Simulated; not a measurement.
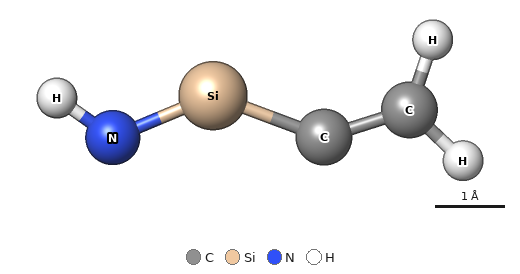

Figure 1. The structure (ball-and-stick view, seen on its broad side).

Single-point calculation, with input and output: C₂H₃NSi

- system: C₂H₃NSi
- method: RKS wB97M-V/def2-TZVPP

The geometry comes from this level: PBE0-D4/def2-TZVP.

**Input file**
```yaml
crystal:
  periodic: [false, false, false]
  atoms:
    - {symbol: C, position_ang: [-1.184637, 1.470647, 0.305253]}
    - {symbol: C, position_ang: [-0.441904, 0.473524, -0.122080]}
    - {symbol: Si, position_ang: [0.701421, -0.720172, 0.436764]}
    - {symbol: N, position_ang: [1.549198, -1.901912, -0.210143]}
    - {symbol: H, position_ang: [-1.809307, 2.008135, -0.410828]}
    - {symbol: H, position_ang: [-1.239895, 1.823645, 1.332601]}
    - {symbol: H, position_ang: [2.168554, -2.478608, 0.342553]}
basis:
  gaussian: {orbitals: def2-TZVPP}
hamiltonian: {xc: {name: wB97M-V}}
```

Launched with:
```bash
dft run in.yaml --threads 2 --pin off --events-out ev --progress --plain --max-ram 4352MiB
```

**What the program printed**
```
Functional definition: wB97M-V
  name "wB97M-V"
  cite "Mardirossian & Head-Gordon, J. Chem. Phys. 144, 214110 (2016) doi:10.1063/1.4952647"
  cite "Becke, J. Chem. Phys. 107, 8554 (1997) doi:10.1063/1.475007"
  cite "Vydrov & Van Voorhis, J. Chem. Phys. 133, 244103 (2010) doi:10.1063/1.3521275"
  # Of w^i u^j: cxij and so on, Table III.
  parameter omega = 0.3/bohr
  parameter cx = 0.15
  parameter cx01 = 1.007
  parameter cx10 = 0.259
  parameter css00 = 0.443
  parameter css04 = -1.437
  parameter css10 = -4.535
  parameter css20 = -3.390
  parameter css43 = 4.278
  parameter cos00 = 1.000
  parameter cos10 = 1.358
  parameter cos20 = 2.924
  parameter cos21 = -8.812
  parameter cos60 = -1.390
  parameter cos61 = 9.142
  parameter b = 6.0
  parameter c = 0.01
  gx(w, u) = 1 - cx + cx01*u + cx10*w
  gss(w, u) = css00 + css04*u^4 + css10*w + css20*w^2 + css43*w^4*u^3
  gos(w, u) = cos00 + cos10*w + (cos20 + cos21*u)*w^2 + (cos60 + cos61*u)*w^6
  exchange = spin_sum(e_x_unif_sr(omega)*gx(b97_w, b97_u_x)) + cx*exact_x_sr(omega) + exact_x_lr(omega)
  correlation = spin_sum(e_c_pw_mod_same_spin*gss(b97_w, b97_u_same))
      + integral(e_c_pw_mod_opposite_spin*gos(b97_w_opposite, b97_u_opposite)) + vv10(b, c)
983 factors; their error is unknown
223 factors; integrals over basis functions are off by at most 9.8e-6 eV
mean field evaluation 1: about -11477.1548 eV, gradient 6.5e1 eV
mean field evaluation 2: about -11470.0205 eV, gradient 8.5e1 eV
mean field evaluation 4: about -11486.2446 eV, gradient 5.4e0 eV
mean field evaluation 8: about -11486.3284 eV, gradient 1.1e-1 eV
mean field evaluation 16: about -11486.3355 eV, gradient 7.7e-4 eV
mean field -11486.33551041 eV, -422.1150442896 hartree, gradient 6.5e-5 eV, S^2 0.000000; 0 other end points of the search recorded, 0 dependent functions left out
reference -11486.33555477 eV, -422.1150459198 hartree; 18, 18 occupied and 159, 159 virtual orbitals, 983 factors
Total energy: -11486.33555477 eV, -422.1150459198 hartree
```

**Key numbers**

| quantity | value |
| --- | --- |
| outcome | converged |
| total energy | −11486.3356 eV |
| SCF solution under orbital rotations | stable |
| hardware | 2 threads of Arm Neoverse V2, 23 GiB of memory available, shared host |
| wall time | 7 s (CPU time 13 s) |
| peak memory | 0.42 GiB |
